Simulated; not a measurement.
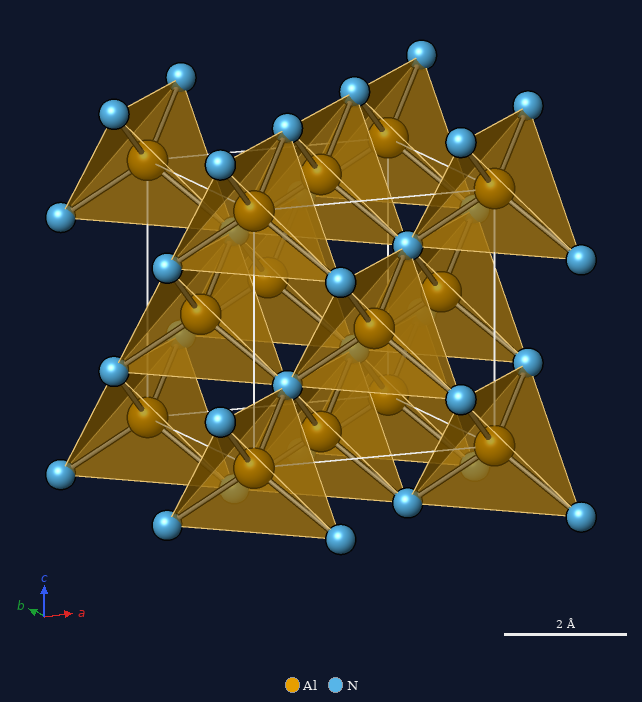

*The structure as given in the input (polyhedral view of the cell 4 times as large as that of the calculation, set on its symmetry axes, seen slightly off an axis; polyhedra are completed across the faces of the cell).*

# Geometry relaxation of AlN

- system: AlN (F-43m, 2 atoms in the cell)
- method: DFT LDA, scalar-relativistic, plane waves, PAW, no spin polarisation

The structure derives from a Materials Project entry. It belongs to a series of runs on one base structure; here: relaxed at -1 GPa.

### Input file
```yaml
crystal:
  lattice:
    - [0.0, 2.171140687, 2.171140687]
    - [2.171140687, 0.0, 2.171140687]
    - [2.171140687, 2.171140687, 0.0]
  atoms:
    - { symbol: Al, position: [0.0, 0.0, 0.0] }
    - { symbol: "N", position: [0.75, 0.75, 0.75] }
basis:
  ecutwfc: 420
kpoints:
  mp_grid: { grid: [10, 10, 10] }
hamiltonian:
  xc: lda
scf:
  occupations: { method: fixed }
output:
  forces: true
  stress: true
  eigenvalues: true
relax:
  adjacent_minimum: "off"
  f_tol: 0.001
  max_steps: 60
  cell: { stress_tol: 0.02, p_target: -1.0 }
```

Launched with:
```bash
dft run input.yaml --threads 1 --pin off --max-ram 3072MiB --backend cpu --events-out ev --progress --plain --runs-dir out
```

### Log
```
Engine: dft, x86_64-unknown-linux-gnu
Pseudopotentials: kind: paw
Pseudopotential: Al, paw, valence charge 3, recommended cutoff 420 eV (normal), Al.paw
Pseudopotential: N, paw, valence charge 5, recommended cutoff 420 eV (normal), N.paw
Functional definition: SPW92
  exchange = slater_x
  correlation = pw_c
Crystal: 2 atoms, lattice volume = 20.469 Å³
Basis set: ecut = 420 eV, 411 PW (Γ)
Bands: 8, of which v1, the nominal top of the filled ones, is band 4 counted from 1 (3 counted from 0)
Symmetry: 24 space group operations
Space group: F-43m (ITA 216), of the structure as read, at distance tolerance 2.7e-5 Å
k-points: 47 of 1000 (time reversal used)
Non-local potential: Al, projectors of the file, l = 0: 2, l = 1: 2, l = 2: 1
Non-local potential: N, projectors of the file, l = 0: 2, l = 1: 2, l = 2: 1
PAW form: soft (Blöchl's): semilocal exchange-correlation on the pseudo side does not see the compensation charge
PAW frozen core: Al, regenerated for the run's functional, and the local potential with it (the file was generated under x = pbe(κ = 0.804, μ = 0.2195149727645171), c = pbe(β = 0.06672455060314922))
PAW frozen core: N, regenerated for the run's functional, and the local potential with it (the file was generated under x = pbe(κ = 0.804, μ = 0.2195149727645171), c = pbe(β = 0.06672455060314922))
PAW one-centre angular grid: Al, 110 points (default); XC on 64 Gauss nodes
PAW one-centre angular grid: N, 110 points (default); XC on 64 Gauss nodes
Initial density: superposition of atomic densities (neutral atoms: chi_scale 0, normalization atom), corrected by the library's trained network
Initial wavefunctions: pseudopotential atomic-orbital guess
Functional: x = slater, c = lda
SCF iter   1: F=—  HF=-889.817610 eV  |F-HF|=—  |Δ(HF+E_count)|=         —  Δρ=8.93e-3  dr2=1.85e-2  ethr=1.77e-3  ⟨swp⟩=4.6  Hψ=2510  notcnv=0  defer=7
preconditioner: auto → none  [insulator: Δε(μ)=3.117 eV  Ē_g=15.318 eV  n_scr=0 (ndim 8)  ℏωp=23.2 eV  f_vac=0.000  ε∞_Penn≈3.3]
SCF iter   2: F=—  HF=-889.812773 eV  |F-HF|=—  |Δ(HF+E_count)|=   4.84e-3  Δρ=4.82e-3  dr2=2.63e-3  ethr=2.31e-4  ⟨swp⟩=2.4  Hψ=903  notcnv=0  defer=92
SCF iter   3: F=—  HF=-889.811919 eV  |F-HF|=—  |Δ(HF+E_count)|=   8.54e-4  Δρ=1.50e-3  dr2=1.80e-4  ethr=3.28e-5  ⟨swp⟩=2.5  Hψ=614  notcnv=0  defer=83
SCF iter   4: F=—  HF=-889.811836 eV  |F-HF|=—  |Δ(HF+E_count)|=   8.34e-5  Δρ=1.09e-4  dr2=9.68e-7  ethr=2.25e-6  ⟨swp⟩=2.9  Hψ=577  notcnv=0  defer=60
SCF iter   5: F=—  HF=-889.811836 eV  |F-HF|=—  |Δ(HF+E_count)|=   7.51e-7  Δρ=5.21e-6  dr2=2.32e-9  ethr=1.21e-8  ⟨swp⟩=1.9  Hψ=431  notcnv=0
SCF iter   6: F=-889.811836 eV  HF=-889.811836 eV  |F-HF|=1.02e-12  |Δ(HF+E_count)|=  9.63e-10  Δρ=3.44e-7  dr2=7.42e-12  ethr=2.90e-11  ⟨swp⟩=2.6  Hψ=1796  notcnv=0
SCF 1 converged in 6 iterations: F = -889.811836 eV  dr2 = 7.42e-12
  greatest PAW one-centre occupation: 0.782 electrons in one spin orbital (limit 2), on the N atom at site 1 (counted from 0), in its partial waves of l = 0
relax step   1: F+E_penalty+E_count = -889.81183649 eV  Δ(F+E_penalty+E_count) = +0.000e0 eV  max|allowed force component| = 2.082e-16 eV/Å  Δτ_max = 0.0000 Å  P = -0.001 GPa  Ω = 20.469 Å³  (6 SCF iters, dr2 threshold 1.00e-7 eV, accepted)
Crystal: 2 atoms, lattice volume = 20.516 Å³
Initial density: handed on by an earlier stage of this run
Initial wavefunctions: those handed on with the density
iter 1 solved again at ethr=9.16e-7 eV; its pass at ethr=3.10e-3 eV (dr2=7.33e-5 eV) is discarded
SCF iter   1: F=—  HF=-889.811588 eV  |F-HF|=—  |Δ(HF+E_count)|=         —  Δρ=5.66e-4  dr2=7.43e-5  ethr=9.16e-7  ⟨swp⟩=1.0  Hψ=2630  notcnv=0
preconditioner: auto → none  [insulator: Δε(μ)=3.243 eV  Ē_g=15.360 eV  n_scr=0 (ndim 8)  ℏωp=23.2 eV  f_vac=0.000  ε∞_Penn≈3.3]
SCF iter   2: F=—  HF=-889.811568 eV  |F-HF|=—  |Δ(HF+E_count)|=   1.98e-5  Δρ=2.74e-4  dr2=1.10e-5  ethr=9.16e-7  ⟨swp⟩=2.2  Hψ=548  notcnv=0  defer=23
SCF iter   3: F=—  HF=-889.811565 eV  |F-HF|=—  |Δ(HF+E_count)|=   3.64e-6  Δρ=4.88e-5  dr2=3.36e-7  ethr=1.38e-7  ⟨swp⟩=2.5  Hψ=540  notcnv=0
SCF iter   4: F=-889.811564 eV  HF=-889.811564 eV  |F-HF|=3.74e-10  |Δ(HF+E_count)|=   2.74e-7  Δρ=3.54e-6  dr2=1.24e-9  ethr=2.50e-9  ⟨swp⟩=6.0  Hψ=2100  notcnv=0
SCF 2 converged in 4 iterations: F = -889.811564 eV  dr2 = 1.24e-9
relax step   2: F+E_penalty+E_count = -889.81156444 eV  Δ(F+E_penalty+E_count) = +2.721e-4 eV  max|allowed force component| = 1.226e-16 eV/Å  Δτ_max = 0.0000 Å  P = -0.501 GPa  Ω = 20.516 Å³  energy of the carried Pulay correction = -1.976e-4 eV  (4 SCF iters, dr2 threshold 2.00e-7 eV, accepted)
Crystal: 2 atoms, lattice volume = 20.564 Å³
iter 1 solved again at ethr=9.12e-7 eV; its pass at ethr=3.10e-3 eV (dr2=7.30e-5 eV) is discarded
SCF iter   1: F=—  HF=-889.811168 eV  |F-HF|=—  |Δ(HF+E_count)|=         —  Δρ=5.63e-4  dr2=7.40e-5  ethr=9.12e-7  ⟨swp⟩=1.0  Hψ=2629  notcnv=0
preconditioner: auto → none  [insulator: Δε(μ)=3.242 eV  Ē_g=15.338 eV  n_scr=0 (ndim 8)  ℏωp=23.2 eV  f_vac=0.000  ε∞_Penn≈3.3]
SCF iter   2: F=—  HF=-889.811149 eV  |F-HF|=—  |Δ(HF+E_count)|=   1.96e-5  Δρ=2.74e-4  dr2=1.11e-5  ethr=9.12e-7  ⟨swp⟩=2.2  Hψ=548  notcnv=0  defer=23
SCF iter   3: F=—  HF=-889.811145 eV  |F-HF|=—  |Δ(HF+E_count)|=   3.65e-6  Δρ=4.94e-5  dr2=3.45e-7  ethr=1.39e-7  ⟨swp⟩=2.5  Hψ=537  notcnv=0
SCF iter   4: F=-889.811145 eV  HF=-889.811145 eV  |F-HF|=3.50e-10  |Δ(HF+E_count)|=   2.76e-7  Δρ=3.56e-6  dr2=1.26e-9  ethr=2.50e-9  ⟨swp⟩=6.0  Hψ=2105  notcnv=0
SCF 3 converged in 4 iterations: F = -889.811145 eV  dr2 = 1.26e-9
relax step   3: F+E_penalty+E_count = -889.81114473 eV  Δ(F+E_penalty+E_count) = +4.197e-4 eV  max|allowed force component| = 1.156e-16 eV/Å  Δτ_max = 0.0000 Å  P = -0.997 GPa  Ω = 20.564 Å³  energy of the carried Pulay correction = -3.952e-4 eV  (4 SCF iters, dr2 threshold 2.00e-7 eV, accepted)
Initial wavefunctions: pseudopotential atomic-orbital guess (no wavefunctions were taken with the density)
iter 1 solved again at ethr=3.86e-8 eV; its pass at ethr=3.10e-3 eV (dr2=3.09e-6 eV) is discarded
SCF iter   1: F=—  HF=-889.811390 eV  |F-HF|=—  |Δ(HF+E_count)|=         —  Δρ=2.58e-5  dr2=1.73e-8  ethr=3.86e-8  ⟨swp⟩=2.9  Hψ=3543  notcnv=0  defer=45
preconditioner: auto → none  [insulator: Δε(μ)=3.250 eV  Ē_g=15.342 eV  n_scr=0 (ndim 8)  ℏωp=23.2 eV  f_vac=0.000  ε∞_Penn≈3.3]
SCF iter   2: F=—  HF=-889.811392 eV  |F-HF|=—  |Δ(HF+E_count)|=   1.14e-6  Δρ=1.21e-5  dr2=4.65e-9  ethr=2.16e-10  ⟨swp⟩=2.4  Hψ=548  notcnv=0  defer=5
SCF iter   3: F=—  HF=-889.811392 eV  |F-HF|=—  |Δ(HF+E_count)|=   7.09e-9  Δρ=5.32e-6  dr2=7.36e-10  ethr=5.81e-11  ⟨swp⟩=2.0  Hψ=507  notcnv=0  defer=5
SCF iter   4: F=—  HF=-889.811392 eV  |F-HF|=—  |Δ(HF+E_count)|=   1.59e-9  Δρ=3.19e-7  dr2=3.57e-12  ethr=9.21e-12  ⟨swp⟩=2.8  Hψ=560  notcnv=0  defer=5
SCF iter   5: F=-889.811392 eV  HF=-889.811392 eV  |F-HF|=0.00e0  |Δ(HF+E_count)|=  4.77e-12  Δρ=5.99e-9  dr2=4.51e-15  ethr=1.00e-12  ⟨swp⟩=5.2  Hψ=1834  notcnv=0
SCF 4 converged in 5 iterations: F = -889.811392 eV  dr2 = 4.51e-15
relax step   4: F+E_penalty+E_count = -889.81139153 eV  Δ(F+E_penalty+E_count) = -2.468e-4 eV  max|allowed force component| = 1.249e-16 eV/Å  Δτ_max = 0.0000 Å  P = -0.966 GPa  Ω = 20.564 Å³  stress off target by 3.37e-2 GPa  SCF on the basis re-selected at this cell (its energy is not comparable with the rows above)  (5 SCF iters)
basis re-selected at this cell: Δ(F+E_penalty+E_count) = -2.468e-4 eV, ΔP = +0.031 GPa vs the last step (what re-selecting the basis moved, of the pressure what is left beyond the Pulay correction that the steps carried, after the strain that the cell walked since its last selection, with what the two solves' SCF thresholds leave and, on support functions, any second-order correction that the steps lacked; it is no measure of the basis error at this ecutwfc). This SCF's stress stands 3.37e-2 GPa from its target on what of the cell is left free (relax.cell.stress_tol is 2.00e-2 GPa) and its largest allowed force component is 1.25e-16 eV/Å (relax.f_tol is 1.00e-3 eV/Å): not within both, so this SCF does not close the relaxation
Crystal: 2 atoms, lattice volume = 20.567 Å³
iter 1 solved again at ethr=4.21e-9 eV; its pass at ethr=3.10e-3 eV (dr2=3.37e-7 eV) is discarded
SCF iter   1: F=—  HF=-889.811358 eV  |F-HF|=—  |Δ(HF+E_count)|=         —  Δρ=3.83e-5  dr2=3.42e-7  ethr=4.21e-9  ⟨swp⟩=1.0  Hψ=2629  notcnv=0
preconditioner: auto → none  [insulator: Δε(μ)=3.250 eV  Ē_g=15.340 eV  n_scr=0 (ndim 8)  ℏωp=23.2 eV  f_vac=0.000  ε∞_Penn≈3.3]
SCF iter   2: F=—  HF=-889.811358 eV  |F-HF|=—  |Δ(HF+E_count)|=   9.06e-8  Δρ=1.86e-5  dr2=5.12e-8  ethr=4.21e-9  ⟨swp⟩=2.2  Hψ=542  notcnv=0
SCF iter   3: F=-889.811358 eV  HF=-889.811358 eV  |F-HF|=1.37e-9  |Δ(HF+E_count)|=   1.69e-8  Δρ=3.32e-6  dr2=1.56e-9  ethr=3.55e-11  ⟨swp⟩=3.3  Hψ=1716  notcnv=0
SCF 5 converged in 3 iterations: F = -889.811358 eV  dr2 = 1.56e-9
relax step   5: F+E_penalty+E_count = -889.81135799 eV  Δ(F+E_penalty+E_count) = +3.354e-5 eV  max|allowed force component| = 1.550e-16 eV/Å  Δτ_max = 0.0000 Å  P = -0.999 GPa  Ω = 20.567 Å³  energy of the carried Pulay correction = -1.369e-5 eV  (3 SCF iters, dr2 threshold 2.84e-9 eV, accepted)
iter 1 solved again at ethr=3.68e-8 eV; its pass at ethr=3.10e-3 eV (dr2=2.94e-6 eV) is discarded
SCF iter   1: F=—  HF=-889.811358 eV  |F-HF|=—  |Δ(HF+E_count)|=         —  Δρ=3.32e-6  dr2=1.56e-9  ethr=3.68e-8  ⟨swp⟩=2.9  Hψ=3545  notcnv=0  defer=45
SCF iter   2: F=—  HF=-889.811358 eV  |F-HF|=—  |Δ(HF+E_count)|=   2.74e-7  Δρ=1.69e-6  dr2=3.17e-10  ethr=1.95e-11  ⟨swp⟩=2.5  Hψ=507  notcnv=0  defer=5
SCF iter   3: F=—  HF=-889.811358 eV  |F-HF|=—  |Δ(HF+E_count)|=  2.32e-10  Δρ=6.97e-7  dr2=9.47e-11  ethr=3.96e-12  ⟨swp⟩=2.8  Hψ=547  notcnv=0  defer=5
SCF iter   4: F=-889.811358 eV  HF=-889.811358 eV  |F-HF|=0.00e0  |Δ(HF+E_count)|=  2.84e-11  Δρ=6.96e-8  dr2=5.87e-13  ethr=1.00e-12  ⟨swp⟩=4.6  Hψ=2200  notcnv=0
SCF 6 converged in 4 iterations: F = -889.811358 eV  dr2 = 5.87e-13
relax step   6: F+E_penalty+E_count = -889.81135799 eV  Δ(F+E_penalty+E_count) = -1.266e-10 eV  max|allowed force component| = 1.249e-16 eV/Å  Δτ_max = 0.0000 Å  P = -0.999 GPa  Ω = 20.567 Å³  stress off target by 1.04e-3 GPa  SCF on the basis re-selected at this cell (its energy is not comparable with the rows above)  (4 SCF iters)
```

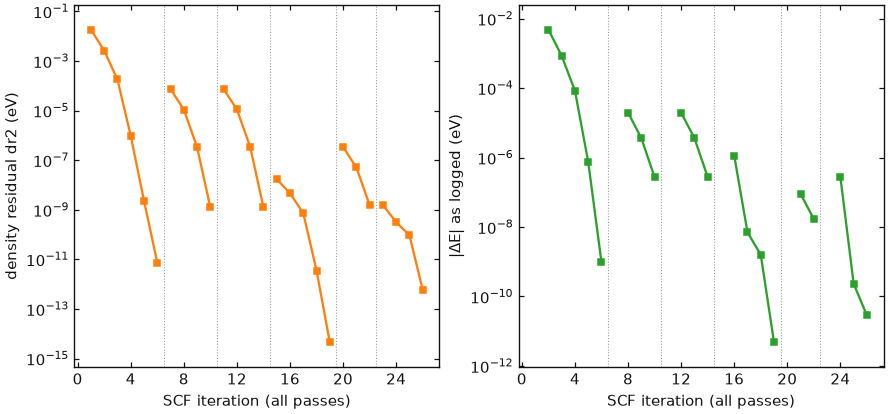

*Convergence of the self-consistent field: density residual dr2 and size of the energy change against the SCF iteration. The dotted lines part the SCF passes of the relaxation: geometry steps, rejected trials and re-solves on a re-selected basis.*

The 6 passes take 3 to 6 iterations each, 26 in all.

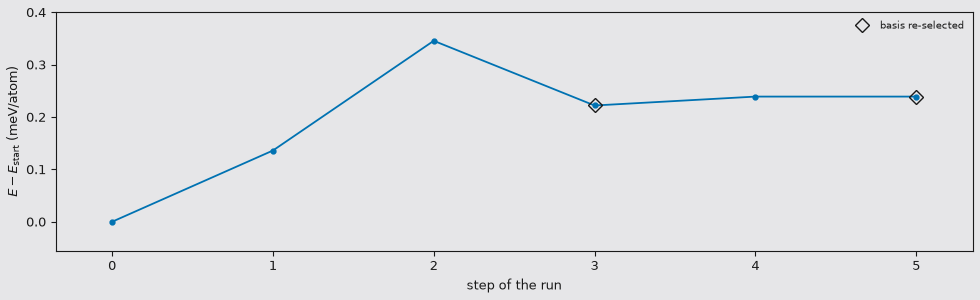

*Progress of the relaxation, step by step (the first geometry is step 0 here and step 1 in the log).*

The energy rises by 0.2 meV per atom in 3 geometry steps. With the target pressure of -1 GPa, the enthalpy E + pV changes by −0.1 meV per atom. All forces vanish by symmetry, so only the cell relaxes. The pressure goes from 0.00 to −1.00 GPa. The basis was re-selected once at an unchanged geometry, which shifts the energy a little without any move. No atom moves by more than 0.005 Å relative to the cell. The volume changes by +0.5 %, with a = b = c 4.342 → 4.349 Å (+0.2 %). The space group stays F-43m (No. 216). The energy change given includes the shifts at the re-selections in mid-walk, which come without any move. A last SCF at the same geometry on a re-selected plane-wave basis shifts the energy by next to nothing (0.0 meV per atom).

```
basis re-selected at this cell: Δ(F+E_penalty+E_count) = -1.266e-10 eV, ΔP = +0.000 GPa vs the last step (what re-selecting the basis moved, of the pressure what is left beyond the Pulay correction that the steps carried, after the strain that the cell walked since its last selection, with what the two solves' SCF thresholds leave and, on support functions, any second-order correction that the steps lacked; it is no measure of the basis error at this ecutwfc). This SCF's stress stands 1.04e-3 GPa from its target on what of the cell is left free (relax.cell.stress_tol is 2.00e-2 GPa) and its largest allowed force component is 1.25e-16 eV/Å (relax.f_tol is 1.00e-3 eV/Å): within both
SCF converged after 4 iterations
Free energy (F): -889.811358 eV
Harris-Foulkes:  -889.811358 eV  (|F-HF|=0.00e0)
Internal energy: -889.811358 eV  (E = F + TS)
E sigma→0 (E₀):  -889.811358 eV
Fermi energy:    6.811281 eV
--- Per-component energies (eV) ---
  E_band       = 14.233350
  E_kinetic    = 159.342495
  E_local      = -222.238958  (includes V_loc(G=0)·N_el)
  E_nonlocal   = 57.634807
  E_hartree    = 75.964306
  E_xc         = -100.693137
  E_vxc        = -107.701258  (∫ρ·V_xc dr)
  E_paw        = -562.072563  (= ΣΔE_a)
  E_vpaw       = -24.732434  (= ΣTr[D̂ρ^β])
  E_aug_tail   = 0.000089  (compensation charges beyond the density's cutoff)
  E_ewald      = -297.884159
  E_core_change = 0.135761  (= ΣΔE_core)
  E_smearing   = -0.000000  (= −TS)
  E_closure    = -0.000000  (closes the sum)
  Σ components = -889.811358   (vs F -889.811358, Δ=0.00e0)
--- Forces (eV/Å), atoms counted from 1 ---
  atom   1  Al    -0.00000000     0.00000000     0.00000000
  atom   2  N      0.00000000    -0.00000000    -0.00000000
  max |Σ_I F_I| component: 1.02e-16 eV/Å
--- Stress (GPa, compression-positive) ---
       -0.998955       0.000000       0.000000
        0.000000      -0.998955       0.000000
       -0.000000       0.000000      -0.998955
  P = ⅓ Tr σ = -0.9990 GPa (-9.990 kbar)
--- Band table (eV; the first three rows and the last of 47) ---
  k-point 0: bands = ["-8.0793", "6.8113", "6.8113", "6.8113", "11.1561", "19.2969", "19.2969", "19.2969"]
  k-point 1: bands = ["-7.9277", "6.0075", "6.7595", "6.7595", "11.7977", "18.9139", "19.4298", "19.4298"]
  k-point 2: bands = ["-7.4951", "4.3928", "6.6302", "6.6302", "12.8919", "18.1270", "19.3530", "19.3530"]
  k-point 46: bands = ["-5.1993", "2.6721", "3.6574", "4.1396", "12.4806", "17.5794", "19.1658", "19.4124"]
--- Relaxed structure (4 steps of the walk, 4 accepted, 2 SCFs on fresh bases) ---
  F+E_penalty+E_count = -889.81135799 eV   max|allowed force component| = 1.249e-16 eV/Å   (the final SCF, on the basis selected at the relaxed cell)
  cell:  # Å, volume = 20.5670 Å³
    - [1.269557587115592e-34, 2.1746045726978767, 2.1746045726978767]
    - [2.1746045726978767, 6.373014961623802e-34, 2.1746045726978767]
    - [2.1746045726978767, 2.1746045726978767, 7.1253790642760934e-34]
  atoms:
    - { symbol: Al, position: [7.022550627123696e-35, 3.326471349690167e-35, -1.515392503747745e-34] }
    - { symbol: N, position: [0.7500000000000001, 0.7500000000000001, 0.7500000000000001] }
```

### Trajectory as extended XYZ (Å, eV, eV/Å), 6 frames, from step=1 to step=6
```
2
Lattice="0.0000 2.1711 2.1711 2.1711 0.0000 2.1711 2.1711 2.1711 0.0000" Properties=species:S:1:pos:R:3:forces:R:3 step=1 energy=-889.81184 pressure_GPa=-0.00
Al    0.0000    0.0000    0.0000    0.0000   0.0000   0.0000
N     3.2567    3.2567    3.2567    0.0000   0.0000   0.0000
2
Lattice="0.0000 2.1728 2.1728 2.1728 0.0000 2.1728 2.1728 2.1728 0.0000" Properties=species:S:1:pos:R:3:forces:R:3 step=2 energy=-889.81156 pressure_GPa=-0.50
Al    0.0000    0.0000    0.0000    0.0000   0.0000   0.0000
N     3.2592    3.2592    3.2592    0.0000   0.0000   0.0000
2
Lattice="0.0000 2.1745 2.1745 2.1745 0.0000 2.1745 2.1745 2.1745 0.0000" Properties=species:S:1:pos:R:3:forces:R:3 step=3 energy=-889.81115 pressure_GPa=-1.00
Al    0.0000    0.0000    0.0000    0.0000   0.0000   0.0000
N     3.2617    3.2617    3.2617    0.0000   0.0000   0.0000
2
Lattice="0.0000 2.1745 2.1745 2.1745 0.0000 2.1745 2.1745 2.1745 0.0000" Properties=species:S:1:pos:R:3:forces:R:3 step=4 energy=-889.81139 pressure_GPa=-0.97
Al    0.0000    0.0000    0.0000    0.0000   0.0000   0.0000
N     3.2617    3.2617    3.2617    0.0000   0.0000   0.0000
2
Lattice="0.0000 2.1746 2.1746 2.1746 0.0000 2.1746 2.1746 2.1746 0.0000" Properties=species:S:1:pos:R:3:forces:R:3 step=5 energy=-889.81136 pressure_GPa=-1.00
Al    0.0000    0.0000    0.0000    0.0000   0.0000   0.0000
N     3.2619    3.2619    3.2619    0.0000   0.0000   0.0000
2
Lattice="0.0000 2.1746 2.1746 2.1746 0.0000 2.1746 2.1746 2.1746 0.0000" Properties=species:S:1:pos:R:3:forces:R:3 step=6 energy=-889.81136 pressure_GPa=-1.00
Al    0.0000    0.0000    0.0000    0.0000   0.0000   0.0000
N     3.2619    3.2619    3.2619    0.0000   0.0000   0.0000
```

### Key numbers

| quantity | value |
| --- | --- |
| outcome | converged |
| space group (tolerance 0.01 Å) | F-43m (216) |
| electrons treated | 8 |
| free energy | −889.8114 eV |
| Fermi energy | 6.811 eV |
| gap on the k-point mesh | 3.25 eV |
| pressure | −1.00 GPa |
| final volume | 20.57 Å³ |
| largest force (length of the vector) at the end | under 0.001 eV/Å |
| final cell | a = 3.075 Å, b = 3.075 Å, c = 3.075 Å, α = 60.00°, β = 60.00°, γ = 60.00° |
| hardware | 1 thread of Intel Xeon (Sapphire Rapids), 32 GiB of memory available, shared host |
| wall time | 9.4 s |
| peak memory | 0.34 GiB |
